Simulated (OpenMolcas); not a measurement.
# Er²⁺ among point charges: CASSCF levels and susceptibility

How does a field of 3 point charges split the states of Er²⁺, and what χT follows?

The numbers are computed with OpenMolcas 26.06 (state-averaged CASSCF, spin-orbit coupling by RASSI with atomic mean-field integrals), except any that are marked as measured or tabulated.

### 1 The system

* Species: Er²⁺ (erbium, Z = 68, 66 electrons)
* Basis: ANO-RCC-VTZP [8s7p5d3f2g1h], 104 functions
* Scalar Hamiltonian: DKH2, point nucleus
* Inactive shells: 1s 2s 2p 3s 3p 3d 4s 4p 4d 5s 5p
* Active space: 12 electrons in 7 orbitals (4f)
* Some configurations of this space: 4f¹²
* Orbitals: optimised for the highest spin of each parity, averaged over all roots

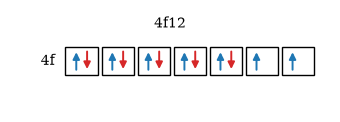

Occupation of the outer shells (arrows by Hund's rule).

The ion sits among 3 point charges of -0.5 e arranged as a planar triangle (D3h), 2.69 Å from the ion.

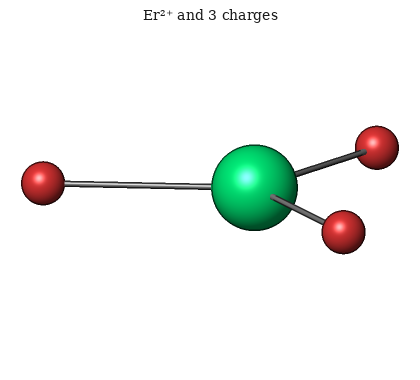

The ion and the point charges (red).

The work runs as a chain of OpenMolcas steps in one folder; each step below is one input file. Labels, J, g values, rates, χT and fits are worked out afterwards by a script from the matrices that RASSI stores.

### 2 GATEWAY and SEWARD: basis and integrals

The input, a.inp:

```
&GATEWAY
Coord
1

Er 0.0 0.0 0.0
Basis=ANO-RCC-VTZP
Group=NoSym
NoMove
AngMom=0.0 0.0 0.0
AMFI
XField
3 Angstrom 0
2.690000 0.000000 0.000000 -0.500000
-1.345000 2.329608 0.000000 -0.500000
-1.345000 -2.329608 0.000000 -0.500000
&SEWARD
```

Started as:

```console
$ OMP_NUM_THREADS=1 MOLCAS_MEM=2252 MOLCAS_PROJECT=a pymolcas a.inp > a.log
```

Log:

```text
Basis set label: ER.ANO-RCC...8S7P5D3F2G1H.

      Electronic valence basis set:
      ------------------
      Associated Effective Charge  68.000000 au
      Associated Actual Charge     68.000000 au
      Nuclear Model: Point charge

      Shell  nPrim  nBasis  Cartesian Spherical Contaminant
         s      25       8        X
         p      22       7        X
         d      15       5                 X
         f      11       3                 X
         g       4       2                 X
         h       2       1                 X
                  Relativistic Douglas-Kroll-Hess integrals:
                    - DKH order of Hamiltonian: 2
                    - DKH order of Properties : 0
                  Atomic mean-field integrals
```

### 3 CASSCF: triplets, 21 roots

The input, a.inp:

```
&RASSCF
FileOrb=start.orb
Symmetry=1
Spin=3
nActEl=12 0 0
Inactive=27
Ras2=7
CIRoot=21 21 1
SDav=21
CIMx=300
Iter=120 100
PrWF=0.3
OrbListing=Nothing
MaxOrb=0
>>> COPY $Project.JobIph JOB001
```

start.orb holds the contracted functions of the basis, ordered by shell, or the orbitals of the step before.

Log:

```text
Wave function specifications:
      -----------------------------

      Number of closed shell electrons          54
      Number of electrons in active shells      12
      Max number of holes in RAS1 space          0
      Max nr of electrons in RAS3 space          0
      Number of inactive orbitals               27
      Number of active orbitals                  7
      Number of secondary orbitals              70
      Spin quantum number                      1.0
      State symmetry                             1
Orbital specifications:
      -----------------------

      Symmetry species                           1
                                                 a
      Frozen orbitals                            0
      Inactive orbitals                         27
      Active orbitals                            7
      RAS1 orbitals                              0
      RAS2 orbitals                              7
      RAS3 orbitals                              0
      Secondary orbitals                        70
      Deleted orbitals                           0
      Number of basis functions                104
      Number of CSFs                            21
      Number of root(s) required                21
      Iter CI   SX   CI       RASSCF       Energy    max ROT     max BLB   max BLB  Level Ln srch  Step   QN
          iter iter root      energy       change     param      element    value   shift minimum  type update
 Nr of preliminary CI iterations:   1
      Total energies have been shifted. Add               -13000.00 au
        1   1   13    0   -74.17009122    0.00E+00  -2.77E-02   31  65 1 -1.26E-01*  0.16   0.00    SX    NO
        2   1   13    0   -74.16193144    8.16E-03*  3.53E-02   34  68 1  1.72E-01*  0.00   0.00    SX    NO
        3   1   13    0   -74.13675301    2.52E-02*  4.84E-02   31  65 1 -2.48E-01*  0.27   0.00    SX    NO
        4   1   12    0   -74.10324108    3.35E-02*  6.28E-02   31  65 1  3.32E-01*  0.00   0.00    SX    NO
        5   1   12    0   -74.03860761    6.46E-02*  4.00E-02   31  65 1 -4.30E-01*  0.41   0.42    SX   YES
        6   1   12    0   -74.18140999   -1.43E-01* -5.66E-03   28  62 1  5.75E-02*  0.03   0.88    QN   YES
        7   1   11    0   -74.18397065   -2.56E-03*  1.72E-03   31  65 1 -1.57E-02*  0.08   0.81    QN   YES
        8   1    9    0   -74.18416777   -1.97E-04*  2.09E-04   31  72 1  9.79E-04*  0.07   1.00    QN   YES
        9   1    8    0   -74.18416913   -1.36E-06*  1.43E-04   15  37 1 -1.67E-04*  0.07   1.01    QN   YES
       10   1    7    0   -74.18416924   -1.12E-07*  1.16E-04   34  49 1 -8.97E-05   0.07   1.81    LS   YES
       11   1    7    0   -74.18416927   -2.80E-08* -4.75E-05   24  37 1 -9.37E-05   0.07   1.00    QN   YES
       12   1    6    0   -74.18416928   -1.35E-08* -3.01E-05   24  37 1 -3.20E-05   0.07   1.48    QN   YES
       13   1    5    0   -74.18416929   -2.01E-09  -5.15E-06   34  36 1  4.34E-06   0.07   1.07    QN   YES
      Convergence after 13 iterations
       14   1    5    0   -74.18416929   -1.33E-10  -5.15E-06   34  36 1  2.14E-06   0.07   1.07    QN   YES
      Natural orbitals and occupation numbers for root  1
      sym 1:   1.501597   1.498404   1.999998   1.999998   2.000000   1.501597   1.498404
      Natural orbitals and occupation numbers for root  2
      sym 1:   1.501597   1.501597   2.000000   1.999998   1.999998   1.498404   1.498404
      Natural orbitals and occupation numbers for root  3
      sym 1:   1.506384   1.999941   1.493675   2.000000   1.506384   1.999941   1.493675
::    RASSCF root number  1 Total energy: -13074.21923906
::    RASSCF root number  2 Total energy: -13074.21923906
::    RASSCF root number  3 Total energy: -13074.21842068
::    RASSCF root number  4 Total energy: -13074.21842068
::    RASSCF root number  5 Total energy: -13074.21771580
::    RASSCF root number  6 Total energy: -13074.21768712
::    RASSCF root number  7 Total energy: -13074.21716346
::    RASSCF root number  8 Total energy: -13074.21716346
::    RASSCF root number  9 Total energy: -13074.21683519
::    RASSCF root number 10 Total energy: -13074.21683519
::    RASSCF root number 11 Total energy: -13074.21672519
::    RASSCF root number 12 Total energy: -13074.18461952
::    RASSCF root number 13 Total energy: -13074.18449947
::    RASSCF root number 14 Total energy: -13074.18449947
::    RASSCF root number 15 Total energy: -13074.18416457
::    RASSCF root number 16 Total energy: -13074.18416457
::    RASSCF root number 17 Total energy: -13074.18357280
::    RASSCF root number 18 Total energy: -13074.18356066
::    RASSCF root number 19 Total energy: -13074.06267949
::    RASSCF root number 20 Total energy: -13074.06017480
::    RASSCF root number 21 Total energy: -13074.06017480
```

### 4 CASSCF: singlets, 28 roots

The input, a.inp:

```
&RASSCF
FileOrb=start.orb
Symmetry=1
Spin=1
nActEl=12 0 0
Inactive=27
Ras2=7
CIRoot=28 28 1
SDav=28
CIMx=300
Iter=120 100
PrWF=0.3
OrbListing=Nothing
MaxOrb=0
CIOnly
>>> COPY $Project.JobIph JOB002
```

Log:

```text
Wave function specifications:
      -----------------------------

      Number of closed shell electrons          54
      Number of electrons in active shells      12
      Max number of holes in RAS1 space          0
      Max nr of electrons in RAS3 space          0
      Number of inactive orbitals               27
      Number of active orbitals                  7
      Number of secondary orbitals              70
      Spin quantum number                      0.0
      State symmetry                             1
Orbital specifications:
      -----------------------

      Symmetry species                           1
                                                 a
      Frozen orbitals                            0
      Inactive orbitals                         27
      Active orbitals                            7
      RAS1 orbitals                              0
      RAS2 orbitals                              7
      RAS3 orbitals                              0
      Secondary orbitals                        70
      Deleted orbitals                           0
      Number of basis functions                104
      Number of CSFs                            28
      Number of root(s) required                28
      Iter CI   SX   CI       RASSCF       Energy    max ROT     max BLB   max BLB  Level Ln srch  Step   QN
          iter iter root      energy       change     param      element    value   shift minimum  type update
 Nr of preliminary CI iterations:   1
        1   1    0    0-13074.10550806    0.00E+00   0.00E+00   32  66 1 -7.64E-03*  0.00   0.00    SX    NO
      Natural orbitals and occupation numbers for root  1
      sym 1:   1.754981   1.550819   1.783995   1.550497   1.662755   2.000000   1.696953
      Natural orbitals and occupation numbers for root  2
      sym 1:   1.764023   1.550571   1.686720   2.000000   1.778971   1.550745   1.668970
      Natural orbitals and occupation numbers for root  3
      sym 1:   2.000000   1.910654   1.910654   1.178691   1.910654   1.910654   1.178691
::    RASSCF root number  1 Total energy: -13074.17999078
::    RASSCF root number  2 Total energy: -13074.17999078
::    RASSCF root number  3 Total energy: -13074.17996638
::    RASSCF root number  4 Total energy: -13074.17993440
::    RASSCF root number  5 Total energy: -13074.17981793
::    RASSCF root number  6 Total energy: -13074.17981793
::    RASSCF root number  7 Total energy: -13074.17966904
::    RASSCF root number  8 Total energy: -13074.17966904
::    RASSCF root number  9 Total energy: -13074.17960464
::    RASSCF root number 10 Total energy: -13074.10065000
::    RASSCF root number 11 Total energy: -13074.10003722
::    RASSCF root number 12 Total energy: -13074.10003722
::    RASSCF root number 13 Total energy: -13074.09857563
::    RASSCF root number 14 Total energy: -13074.09857563
::    RASSCF root number 15 Total energy: -13074.07736498
::    RASSCF root number 16 Total energy: -13074.07736494
::    RASSCF root number 17 Total energy: -13074.07586120
::    RASSCF root number 18 Total energy: -13074.07586120
::    RASSCF root number 19 Total energy: -13074.07469359
::    RASSCF root number 20 Total energy: -13074.07469359
::    RASSCF root number 21 Total energy: -13074.07382454
::    RASSCF root number 22 Total energy: -13074.07381868
::    RASSCF root number 23 Total energy: -13074.07321653
::    RASSCF root number 24 Total energy: -13074.07321653
::    RASSCF root number 25 Total energy: -13074.07286012
::    RASSCF root number 26 Total energy: -13074.07286012
::    RASSCF root number 27 Total energy: -13074.07274236
::    RASSCF root number 28 Total energy: -13073.86951057
```

CIOnly: the orbitals of an earlier block are kept, and only the CI is solved.

[end of part 1 of 2]

Cost: the OpenMolcas run behind this took 15 s (wall time) on one thread (processor not recorded).
